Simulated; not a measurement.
# BH (triplet): PBE, r2SCAN, B97M-V, PBE0, B3LYP, wB97M-V, B2PLYP over vertical spin and charge gaps, cc-pVQZ

How well do these functionals follow the top wave-function level for BH (triplet) over vertical spin and charge gaps?

Computed with an electronic-structure code, Gaussian basis. Level: cc-pVQZ, all electrons in the functionals, frozen cores in the correlation of double hybrids and RPA.

Plan: PBE, r2SCAN, B97M-V, PBE0, B3LYP, wB97M-V, B2PLYP, at charge 0, triplet; charge 0, singlet; charge 0, quintet; charge 1, doublet; charge 1, quartet (not every functional at every point).

22 further runs of the same task are left out: 4 for a known fault of the program, 3 that didn't finish, 15 set aside as unsound or not needed.

## Step 1: The geometry

The geometry is a PBE0/def2-TZVP stationary point (not a proven minimum).

2 atoms, charge 0, spin multiplicity 3.

Atoms are counted from 1 here; the program's logs count them from 0.

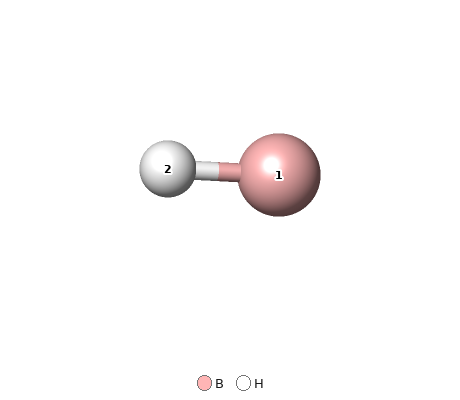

The geometry (boron pink, hydrogen white); atoms are numbered from 1 in the order of the file.

Geometry (Å):

```
B     0.0000    0.0000    0.0000
H     0.0000    0.0000    1.1940
```

No dispersion term is added; B97M-V, wB97M-V hold VV10 nonlocal correlation. B3LYP takes the VWN-RPA correlation.

The geometry shown and the zero of energy belong to the point charge 0, triplet. The yardstick, FCI, and other wave-function levels (R restricted, U unrestricted, valence and pair active spaces) come from earlier runs.

## Step 2: PBE, charge 0, triplet

File in.yaml:

```yaml
crystal:
  periodic: [false, false, false]
  atoms:
    - {symbol: B, position_ang: [0.000000, 0.000000, 0.000000]}
    - {symbol: H, position_ang: [0.000000, 0.000000, 1.194000]}
basis:
  gaussian: {orbitals: cc-pVQZ}
magnetization: {spin_polarized: true, initial_magnetization: 2}
hamiltonian: {xc: {name: PBE}}
output: {orbitals: {seedname: orbitals}}
```

The run is started by

```sh
dft run in.yaml --threads 1 --pin off --events-out ev --progress --plain --max-ram 2393MiB
```

Log, shortened:

```text
Functional definition: PBE
  name "PBE"
  cite "Perdew, Burke & Ernzerhof, Phys. Rev. Lett. 77, 3865 (1996) doi:10.1103/PhysRevLett.77.3865"
  parent pbe
[...]
229 factors; their error is unknown
[...]
mean field -685.88561618 eV, -25.2058314847 hartree, gradient 3.5e-5 eV, S^2 2.001152; 3 other end points of the search recorded, 0 dependent functions left out
reference -685.88565051 eV, -25.2058327462 hartree; 4, 2 occupied and 81, 83 virtual orbitals, 229 factors
Total energy: -685.88565051 eV, -25.2058327462 hartree
```

Run time: 0.81 s. Hardware: 1 thread of Intel Xeon Platinum 8259CL at 2.50GHz, shared host.

From the report: ⟨S²⟩ of the determinant 2.001 (pure triplet: 2.00).

## Step 3: PBE, charge 0, singlet

Edit in.yaml of step 2 so:

```diff
@@ -7,3 +7,3 @@
   gaussian: {orbitals: cc-pVQZ}
-magnetization: {spin_polarized: true, initial_magnetization: 2}
+magnetization: {spin_polarized: true, initial_magnetization: 0}
 hamiltonian: {xc: {name: PBE}}
```

The command is unchanged.

Log, shortened:

```text
Functional definition: PBE
  name "PBE"
  cite "Perdew, Burke & Ernzerhof, Phys. Rev. Lett. 77, 3865 (1996) doi:10.1103/PhysRevLett.77.3865"
  parent pbe
[...]
229 factors; their error is unknown
[...]
mean field -686.81328472 eV, -25.2399226746 hartree, gradient 2.0e-5 eV, S^2 0.190940; 6 other end points of the search recorded, 0 dependent functions left out
reference -686.81331637 eV, -25.2399238378 hartree; 3, 3 occupied and 82, 82 virtual orbitals, 229 factors
Total energy: -686.81331637 eV, -25.2399238378 hartree
```

Wall time 1.5 s (1 thread of Intel Xeon Platinum 8259CL at 2.50GHz, shared host).

From the report: ⟨S²⟩ of the determinant 0.191 (pure singlet: 0.00).

From charge 0, triplet: -21.4 kcal/mol.

## Step 4: PBE, charge 0, quintet

Edit in.yaml of step 3 so:

```diff
@@ -7,3 +7,3 @@
   gaussian: {orbitals: cc-pVQZ}
-magnetization: {spin_polarized: true, initial_magnetization: 0}
+magnetization: {spin_polarized: true, initial_magnetization: 4}
 hamiltonian: {xc: {name: PBE}}
```

The command is unchanged.

Log, shortened:

```text
Functional definition: PBE
  name "PBE"
  cite "Perdew, Burke & Ernzerhof, Phys. Rev. Lett. 77, 3865 (1996) doi:10.1103/PhysRevLett.77.3865"
  parent pbe
[...]
229 factors; their error is unknown
[...]
mean field -679.40608075 eV, -24.9677129496 hartree, gradient 2.0e-5 eV, S^2 6.000005; 0 other end points of the search recorded, 0 dependent functions left out
reference -679.40611611 eV, -24.9677142491 hartree; 5, 1 occupied and 80, 84 virtual orbitals, 229 factors
Total energy: -679.40611611 eV, -24.9677142491 hartree
```

Run time: 0.72 s. Hardware: 1 thread of Intel Xeon Platinum 8259CL at 2.50GHz, shared host.

From the report: ⟨S²⟩ of the determinant 6.000 (pure quintet: 6.00).

From charge 0, triplet: +149.4 kcal/mol.

## Step 5: PBE, charge 1, doublet

Edit in.yaml of step 4 so:

```diff
@@ -7,3 +7,4 @@
   gaussian: {orbitals: cc-pVQZ}
-magnetization: {spin_polarized: true, initial_magnetization: 4}
+total_charge: 1
+magnetization: {spin_polarized: true, initial_magnetization: 1}
 hamiltonian: {xc: {name: PBE}}
```

The command is unchanged.

Log, shortened:

```text
Functional definition: PBE
  name "PBE"
  cite "Perdew, Burke & Ernzerhof, Phys. Rev. Lett. 77, 3865 (1996) doi:10.1103/PhysRevLett.77.3865"
  parent pbe
[...]
229 factors; their error is unknown
[...]
mean field -677.24612243 eV, -24.8883359455 hartree, gradient 7.7e-5 eV, S^2 0.751434; 0 other end points of the search recorded, 0 dependent functions left out
reference -677.24615421 eV, -24.8883371131 hartree; 3, 2 occupied and 82, 83 virtual orbitals, 229 factors
Total energy: -677.24615421 eV, -24.8883371131 hartree
```

Run time: 0.63 s. Hardware: 1 thread of Intel Xeon Platinum 8259CL at 2.50GHz, shared host.

From the report: ⟨S²⟩ of the determinant 0.751 (pure doublet: 0.75).

From charge 0, triplet: +199.2 kcal/mol.

## Step 6: PBE, charge 1, quartet

Edit in.yaml of step 5 so:

```diff
@@ -8,3 +8,3 @@
 total_charge: 1
-magnetization: {spin_polarized: true, initial_magnetization: 1}
+magnetization: {spin_polarized: true, initial_magnetization: 3}
 hamiltonian: {xc: {name: PBE}}
```

Launched as before.

Log, shortened:

```text
Functional definition: PBE
  name "PBE"
  cite "Perdew, Burke & Ernzerhof, Phys. Rev. Lett. 77, 3865 (1996) doi:10.1103/PhysRevLett.77.3865"
  parent pbe
[...]
229 factors; their error is unknown
[...]
mean field -670.21592253 eV, -24.6299808644 hartree, gradient 6.4e-5 eV, S^2 3.750005; 3 other end points of the search recorded, 0 dependent functions left out
reference -670.21596257 eV, -24.6299823356 hartree; 4, 1 occupied and 81, 84 virtual orbitals, 229 factors
Total energy: -670.21596257 eV, -24.6299823356 hartree
```

Wall time 0.96 s (1 thread of Intel Xeon Platinum 8259CL at 2.50GHz, shared host).

From the report: ⟨S²⟩ of the determinant 3.750 (pure quartet: 3.75).

From charge 0, triplet: +361.4 kcal/mol.

## Step 7: r2SCAN, charge 0, triplet

File in.yaml:

```yaml
crystal:
  periodic: [false, false, false]
  atoms:
    - {symbol: B, position_ang: [0.000000, 0.000000, 0.000000]}
    - {symbol: H, position_ang: [0.000000, 0.000000, 1.194000]}
basis:
  gaussian: {orbitals: cc-pVQZ}
magnetization: {spin_polarized: true, initial_magnetization: 2}
hamiltonian: {xc: {name: r2SCAN}}
output: {forces: true}
```

Same command.

Log, shortened:

```text
Functional definition: r2SCAN
  name "r2SCAN"
  cite "Furness, Kaplan, Ning, Perdew & Sun, J. Phys. Chem. Lett. 11, 8208 (2020) doi:10.1021/acs.jpclett.0c02405"
  cite "Furness, Kaplan, Ning, Perdew & Sun, J. Phys. Chem. Lett. 11, 9248 (2020) doi:10.1021/acs.jpclett.0c03077"
  parent r2scan
[...]
229 factors; their error is unknown
[...]
mean field -686.84569649 eV, -25.2411137854 hartree, gradient 2.2e-5 eV, S^2 2.002403; 1 other end points of the search recorded, 0 dependent functions left out
[...]
reference -686.84570988 eV, -25.2411142775 hartree; 4, 2 occupied and 81, 83 virtual orbitals, 229 factors
Total energy: -686.84570988 eV, -25.2411142775 hartree
Atom 0 at     0.000000     0.000000     0.000000 Å, force    -0.000000    -0.000000     0.048185 eV/Å
Atom 1 at     0.000000     0.000000     1.194000 Å, force     0.000000     0.000000    -0.048185 eV/Å
Dipole moment:     0.000000    -0.000000     0.034884 e Å
```

It took 1.6 s on 1 thread of Intel Xeon Platinum 8259CL at 2.50GHz, shared host.

From the report: ⟨S²⟩ of the determinant 2.002 (pure triplet: 2.00).

## Step 8: r2SCAN, charge 0, singlet

Edit in.yaml of step 7 so:

```diff
@@ -7,4 +7,3 @@
   gaussian: {orbitals: cc-pVQZ}
-magnetization: {spin_polarized: true, initial_magnetization: 2}
+magnetization: {spin_polarized: true, initial_magnetization: 0}
 hamiltonian: {xc: {name: r2SCAN}}
-output: {forces: true}
```

Launched as before.

Log, shortened:

```text
Functional definition: r2SCAN
  name "r2SCAN"
  cite "Furness, Kaplan, Ning, Perdew & Sun, J. Phys. Chem. Lett. 11, 8208 (2020) doi:10.1021/acs.jpclett.0c02405"
  cite "Furness, Kaplan, Ning, Perdew & Sun, J. Phys. Chem. Lett. 11, 9248 (2020) doi:10.1021/acs.jpclett.0c03077"
  parent r2scan
[...]
229 factors; their error is unknown
[...]
mean field -687.57230747 eV, -25.2678162463 hartree, gradient 1.8e-5 eV, S^2 0.409375; 2 other end points of the search recorded, 0 dependent functions left out
reference -687.57232048 eV, -25.2678167243 hartree; 3, 3 occupied and 82, 82 virtual orbitals, 229 factors
Total energy: -687.57232048 eV, -25.2678167243 hartree
```

Run time: 2.3 s. Hardware: 1 thread of Intel Xeon Platinum 8259CL at 2.50GHz, shared host.

From the report: ⟨S²⟩ of the determinant 0.409 (pure singlet: 0.00).

From charge 0, triplet: -16.8 kcal/mol.

## Step 9: r2SCAN, charge 0, quintet

Edit in.yaml of step 8 so:

```diff
@@ -7,3 +7,3 @@
   gaussian: {orbitals: cc-pVQZ}
-magnetization: {spin_polarized: true, initial_magnetization: 0}
+magnetization: {spin_polarized: true, initial_magnetization: 4}
 hamiltonian: {xc: {name: r2SCAN}}
```

Same command.

Log, shortened:

```text
Functional definition: r2SCAN
  name "r2SCAN"
  cite "Furness, Kaplan, Ning, Perdew & Sun, J. Phys. Chem. Lett. 11, 8208 (2020) doi:10.1021/acs.jpclett.0c02405"
  cite "Furness, Kaplan, Ning, Perdew & Sun, J. Phys. Chem. Lett. 11, 9248 (2020) doi:10.1021/acs.jpclett.0c03077"
  parent r2scan
[...]
229 factors; their error is unknown
[...]
mean field -680.55023652 eV, -25.0097598987 hartree, gradient 1.1e-5 eV, S^2 6.000012; 0 other end points of the search recorded, 0 dependent functions left out
reference -680.55024924 eV, -25.0097603661 hartree; 5, 1 occupied and 80, 84 virtual orbitals, 229 factors
Total energy: -680.55024924 eV, -25.0097603661 hartree
```

It took 0.96 s on 1 thread of Intel Xeon Platinum 8259CL at 2.50GHz, shared host.

From the report: ⟨S²⟩ of the determinant 6.000 (pure quintet: 6.00).

From charge 0, triplet: +145.2 kcal/mol.

## Step 10: r2SCAN, charge 1, doublet

Edit in.yaml of step 9 so:

```diff
@@ -7,3 +7,5 @@
   gaussian: {orbitals: cc-pVQZ}
-magnetization: {spin_polarized: true, initial_magnetization: 4}
+total_charge: 1
+magnetization: {spin_polarized: true, initial_magnetization: 1}
 hamiltonian: {xc: {name: r2SCAN}}
+output: {forces: true}
```

Launched as before.

Log, shortened:

```text
Functional definition: r2SCAN
  name "r2SCAN"
  cite "Furness, Kaplan, Ning, Perdew & Sun, J. Phys. Chem. Lett. 11, 8208 (2020) doi:10.1021/acs.jpclett.0c02405"
  cite "Furness, Kaplan, Ning, Perdew & Sun, J. Phys. Chem. Lett. 11, 9248 (2020) doi:10.1021/acs.jpclett.0c03077"
  parent r2scan
[...]
229 factors; their error is unknown
[...]
mean field -678.12980485 eV, -24.9208106755 hartree, gradient 2.8e-5 eV, S^2 0.753165; 0 other end points of the search recorded, 0 dependent functions left out
[...]
reference -678.12981620 eV, -24.9208110923 hartree; 3, 2 occupied and 82, 83 virtual orbitals, 229 factors
Total energy: -678.12981620 eV, -24.9208110923 hartree
Atom 0 at     0.000000     0.000000     0.000000 Å, force    -0.000000    -0.000000    -0.244565 eV/Å
Atom 1 at     0.000000     0.000000     1.194000 Å, force     0.000000     0.000000     0.244565 eV/Å
Dipole moment:     0.000000    -0.000000    -0.027763 e Å
```

Run time: 1.4 s. Hardware: 1 thread of Intel Xeon Platinum 8259CL at 2.50GHz, shared host.

From the report: ⟨S²⟩ of the determinant 0.753 (pure doublet: 0.75).

From charge 0, triplet: +201.0 kcal/mol.

## Step 11: r2SCAN, charge 1, quartet

Edit in.yaml of step 10 so:

```diff
@@ -8,3 +8,3 @@
 total_charge: 1
-magnetization: {spin_polarized: true, initial_magnetization: 1}
+magnetization: {spin_polarized: true, initial_magnetization: 3}
 hamiltonian: {xc: {name: r2SCAN}}
```

Launched as before.

Log, shortened:

```text
Functional definition: r2SCAN
  name "r2SCAN"
  cite "Furness, Kaplan, Ning, Perdew & Sun, J. Phys. Chem. Lett. 11, 8208 (2020) doi:10.1021/acs.jpclett.0c02405"
  cite "Furness, Kaplan, Ning, Perdew & Sun, J. Phys. Chem. Lett. 11, 9248 (2020) doi:10.1021/acs.jpclett.0c03077"
  parent r2scan
[...]
229 factors; their error is unknown
[...]
mean field -671.33242949 eV, -24.6710117383 hartree, gradient 7.5e-5 eV, S^2 3.750015; 1 other end points of the search recorded, 0 dependent functions left out
[...]
reference -671.33244320 eV, -24.6710122420 hartree; 4, 1 occupied and 81, 84 virtual orbitals, 229 factors
Total energy: -671.33244320 eV, -24.6710122420 hartree
Atom 0 at     0.000000     0.000000     0.000000 Å, force    -0.000000    -0.000000    -6.045823 eV/Å
Atom 1 at     0.000000     0.000000     1.194000 Å, force     0.000000     0.000000     6.045823 eV/Å
Dipole moment:    -0.000000    -0.000000     0.398311 e Å
```

Run time: 1.5 s. Hardware: 1 thread of Intel Xeon Platinum 8259CL at 2.50GHz, shared host.

From the report: ⟨S²⟩ of the determinant 3.750 (pure quartet: 3.75).

From charge 0, triplet: +357.7 kcal/mol.

## Step 12: B97M-V, charge 0, triplet

File in.yaml:

```yaml
crystal:
  periodic: [false, false, false]
  atoms:
    - {symbol: B, position_ang: [0.000000, 0.000000, 0.000000]}
    - {symbol: H, position_ang: [0.000000, 0.000000, 1.194000]}
basis:
  gaussian: {orbitals: cc-pVQZ}
magnetization: {spin_polarized: true, initial_magnetization: 2}
hamiltonian: {xc: {name: B97M-V}}
```

Launched as before.

Log, shortened:

```text
Functional definition: B97M-V
  name "B97M-V"
  cite "Mardirossian & Head-Gordon, J. Chem. Phys. 142, 074111 (2015) doi:10.1063/1.4907719"
  cite "Becke, J. Chem. Phys. 107, 8554 (1997) doi:10.1063/1.475007"
  cite "Vydrov & Van Voorhis, J. Chem. Phys. 133, 244103 (2010) doi:10.1063/1.3521275"
  # Of w^i u^j: cxij and so on, Table III.
[...]
  gx(w, u) = cx00 + cx01*u + cx02*u^2 + (cx10 + cx11*u)*w
[...]
  gos(w, u) = cos00 + cos01*u + cos03*u^3 + cos10*w + cos32*w^3*u^2
[...]
      + integral(e_c_pw_mod_opposite_spin*gos(b97_w_opposite, b97_u_opposite)) + vv10(b, c)
229 factors; their error is unknown
[...]
mean field -687.40458524 eV, -25.2616525682 hartree, gradient 5.2e-5 eV, S^2 2.001933; 1 other end points of the search recorded, 0 dependent functions left out
reference -687.40463419 eV, -25.2616543668 hartree; 4, 2 occupied and 81, 83 virtual orbitals, 229 factors
Total energy: -687.40463419 eV, -25.2616543668 hartree
```

Run time: 2.4 s. Hardware: 1 thread of Intel Xeon Platinum 8259CL at 2.50GHz, shared host.

From the report: ⟨S²⟩ of the determinant 2.002 (pure triplet: 2.00).

## Step 13: B97M-V, charge 1, doublet

Edit in.yaml of step 12 so:

```diff
@@ -7,3 +7,4 @@
   gaussian: {orbitals: cc-pVQZ}
-magnetization: {spin_polarized: true, initial_magnetization: 2}
+total_charge: 1
+magnetization: {spin_polarized: true, initial_magnetization: 1}
 hamiltonian: {xc: {name: B97M-V}}
```

The command is unchanged.

Log, shortened:

```text
Functional definition: B97M-V
  name "B97M-V"
  cite "Mardirossian & Head-Gordon, J. Chem. Phys. 142, 074111 (2015) doi:10.1063/1.4907719"
  cite "Becke, J. Chem. Phys. 107, 8554 (1997) doi:10.1063/1.475007"
  cite "Vydrov & Van Voorhis, J. Chem. Phys. 133, 244103 (2010) doi:10.1063/1.3521275"
  # Of w^i u^j: cxij and so on, Table III.
[...]
  gx(w, u) = cx00 + cx01*u + cx02*u^2 + (cx10 + cx11*u)*w
[...]
  gos(w, u) = cos00 + cos01*u + cos03*u^3 + cos10*w + cos32*w^3*u^2
[...]
      + integral(e_c_pw_mod_opposite_spin*gos(b97_w_opposite, b97_u_opposite)) + vv10(b, c)
229 factors; their error is unknown
[...]
mean field -678.79102073 eV, -24.9451099106 hartree, gradient 7.5e-5 eV, S^2 0.751012; 0 other end points of the search recorded, 0 dependent functions left out
reference -678.79106626 eV, -24.9451115841 hartree; 3, 2 occupied and 82, 83 virtual orbitals, 229 factors
Total energy: -678.79106626 eV, -24.9451115841 hartree
```

It took 1.6 s on 1 thread of Intel Xeon Platinum 8259CL at 2.50GHz, shared host.

From the report: ⟨S²⟩ of the determinant 0.751 (pure doublet: 0.75).

From charge 0, triplet: +198.6 kcal/mol.

## Step 14: PBE0, charge 0, triplet

File in.yaml:

```yaml
crystal:
  periodic: [false, false, false]
  atoms:
    - {symbol: B, position_ang: [0.000000, 0.000000, 0.000000]}
    - {symbol: H, position_ang: [0.000000, 0.000000, 1.194000]}
basis:
  gaussian: {orbitals: cc-pVQZ}
magnetization: {spin_polarized: true, initial_magnetization: 2}
hamiltonian: {xc: {name: PBE0}}
output: {forces: true, orbitals: {seedname: orbitals}}
```

Same command.

Log, shortened:

```text
Functional definition: PBE0
  name "PBE0"
  cite "Adamo & Barone, J. Chem. Phys. 110, 6158 (1999) doi:10.1063/1.478522"
  cite "Perdew, Burke & Ernzerhof, Phys. Rev. Lett. 77, 3865 (1996) doi:10.1103/PhysRevLett.77.3865"
  parent pbe
[...]
234 factors; their error is unknown
[...]
mean field -686.15753415 eV, -25.2158242856 hartree, gradient 4.2e-5 eV, S^2 2.001372; 0 other end points of the search recorded, 0 dependent functions left out
[...]
reference -686.15756065 eV, -25.2158252595 hartree; 4, 2 occupied and 81, 83 virtual orbitals, 234 factors
Total energy: -686.15756065 eV, -25.2158252595 hartree
Atom 0 at     0.000000     0.000000     0.000000 Å, force    -0.000000    -0.000000     0.032949 eV/Å
Atom 1 at     0.000000     0.000000     1.194000 Å, force     0.000000     0.000000    -0.032949 eV/Å
Dipole moment:     0.000000    -0.000000     0.044700 e Å
```

It took 0.72 s on 1 thread of Intel Xeon Platinum 8259CL at 2.50GHz, shared host.

From the report: ⟨S²⟩ of the determinant 2.001 (pure triplet: 2.00).

## Step 15: PBE0, charge 0, singlet

File in.yaml:

```yaml
crystal:
  periodic: [false, false, false]
  atoms:
    - {symbol: B, position_ang: [0.000000, 0.000000, 0.000000]}
    - {symbol: H, position_ang: [0.000000, 0.000000, 1.194000]}
basis:
  gaussian: {orbitals: cc-pVQZ}
magnetization: {spin_polarized: true, initial_magnetization: 0}
hamiltonian: {xc: {name: PBE0}}
output: {orbitals: {seedname: orbitals}}
```

Same command.

Log, shortened:

```text
Functional definition: PBE0
  name "PBE0"
  cite "Adamo & Barone, J. Chem. Phys. 110, 6158 (1999) doi:10.1063/1.478522"
  cite "Perdew, Burke & Ernzerhof, Phys. Rev. Lett. 77, 3865 (1996) doi:10.1103/PhysRevLett.77.3865"
  parent pbe
[...]
234 factors; their error is unknown
[...]
mean field -687.06242409 eV, -25.2490783778 hartree, gradient 2.0e-5 eV, S^2 0.237575; 5 other end points of the search recorded, 0 dependent functions left out
reference -687.06244765 eV, -25.2490792434 hartree; 3, 3 occupied and 82, 82 virtual orbitals, 234 factors
Total energy: -687.06244765 eV, -25.2490792434 hartree
```

Wall time 2.2 s (1 thread of Intel Xeon Platinum 8259CL at 2.50GHz, shared host).

From the report: ⟨S²⟩ of the determinant 0.238 (pure singlet: 0.00).

From charge 0, triplet: -20.9 kcal/mol.

Orbitals, density, ELF and potential are computed afterwards from the orbital file.

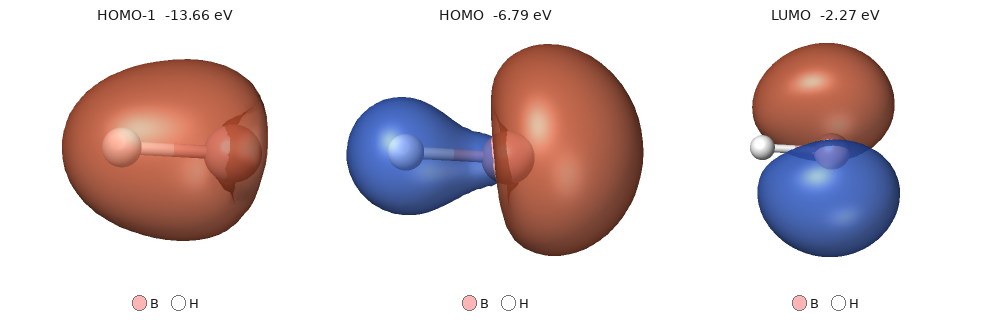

Frontier orbitals at PBE0/cc-pVQZ (alpha spin); each surface holds 70 % of the orbital's density, blue and red mark the sign.

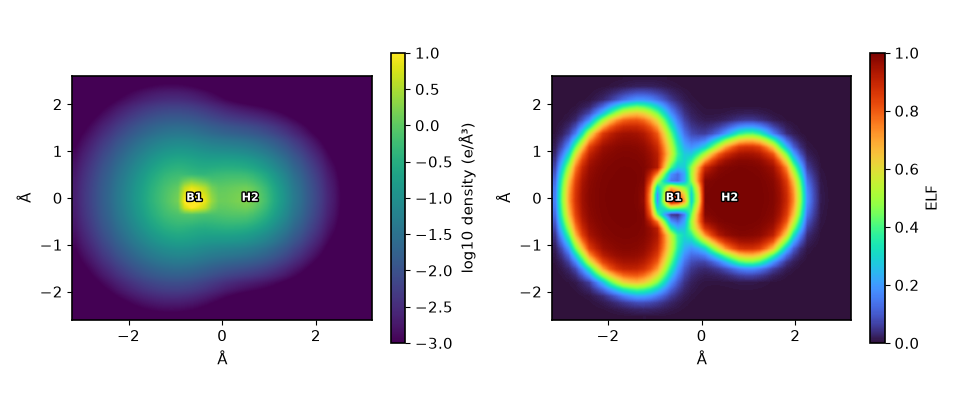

Density (left) and ELF (right) in a plane through or near 2 of the atoms.

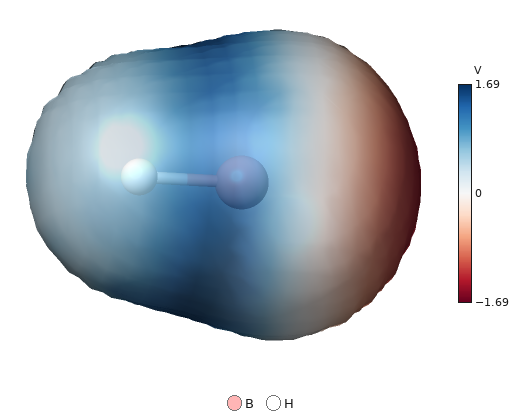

Electrostatic potential on the surface of density 0.002 e/bohr³; red is low, blue high. It runs from -1.37 to 1.69 V.

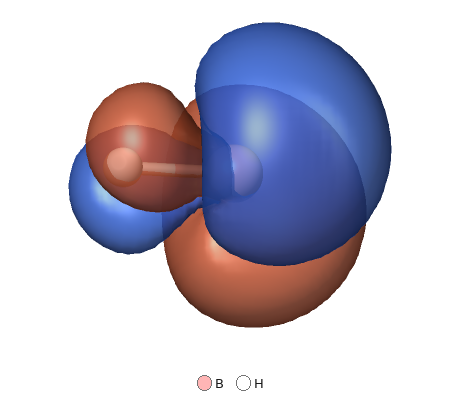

Spin density at ±0.01 e/Å³ (alpha excess blue, beta excess red).

## Step 16: PBE0, charge 0, quintet

Edit in.yaml of step 15 so:

```diff
@@ -7,3 +7,3 @@
   gaussian: {orbitals: cc-pVQZ}
-magnetization: {spin_polarized: true, initial_magnetization: 0}
+magnetization: {spin_polarized: true, initial_magnetization: 4}
 hamiltonian: {xc: {name: PBE0}}
```

Same command.

Log, shortened:

```text
Functional definition: PBE0
  name "PBE0"
  cite "Adamo & Barone, J. Chem. Phys. 110, 6158 (1999) doi:10.1063/1.478522"
  cite "Perdew, Burke & Ernzerhof, Phys. Rev. Lett. 77, 3865 (1996) doi:10.1103/PhysRevLett.77.3865"
  parent pbe
[...]
234 factors; their error is unknown
[...]
mean field -679.69700178 eV, -24.9784041001 hartree, gradient 6.2e-5 eV, S^2 6.000003; 0 other end points of the search recorded, 0 dependent functions left out
reference -679.69702964 eV, -24.9784051239 hartree; 5, 1 occupied and 80, 84 virtual orbitals, 234 factors
Total energy: -679.69702964 eV, -24.9784051239 hartree
```

It took 0.75 s on 1 thread of Intel Xeon Platinum 8259CL at 2.50GHz, shared host.

From the report: ⟨S²⟩ of the determinant 6.000 (pure quintet: 6.00).

From charge 0, triplet: +149.0 kcal/mol.

## Step 17: PBE0, charge 1, doublet

File in.yaml:

```yaml
crystal:
  periodic: [false, false, false]
  atoms:
    - {symbol: B, position_ang: [0.000000, 0.000000, 0.000000]}
    - {symbol: H, position_ang: [0.000000, 0.000000, 1.194000]}
basis:
  gaussian: {orbitals: cc-pVQZ}
total_charge: 1
magnetization: {spin_polarized: true, initial_magnetization: 1}
hamiltonian: {xc: {name: PBE0}}
output: {forces: true, orbitals: {seedname: orbitals}}
```

Same command.

Log, shortened:

```text
Functional definition: PBE0
  name "PBE0"
  cite "Adamo & Barone, J. Chem. Phys. 110, 6158 (1999) doi:10.1063/1.478522"
  cite "Perdew, Burke & Ernzerhof, Phys. Rev. Lett. 77, 3865 (1996) doi:10.1103/PhysRevLett.77.3865"
  parent pbe
[...]
234 factors; their error is unknown
[...]
mean field -677.53717751 eV, -24.8990320224 hartree, gradient 5.3e-5 eV, S^2 0.752094; 0 other end points of the search recorded, 0 dependent functions left out
[...]
reference -677.53720119 eV, -24.8990328924 hartree; 3, 2 occupied and 82, 83 virtual orbitals, 234 factors
Total energy: -677.53720119 eV, -24.8990328924 hartree
Atom 0 at     0.000000     0.000000     0.000000 Å, force    -0.000000    -0.000000    -0.293610 eV/Å
Atom 1 at     0.000000     0.000000     1.194000 Å, force     0.000000     0.000000     0.293610 eV/Å
Dipole moment:     0.000000    -0.000000    -0.021963 e Å
```

Wall time 0.75 s (1 thread of Intel Xeon Platinum 8259CL at 2.50GHz, shared host).

From the report: ⟨S²⟩ of the determinant 0.752 (pure doublet: 0.75).

From charge 0, triplet: +198.8 kcal/mol.

[end of part 1 of 3]
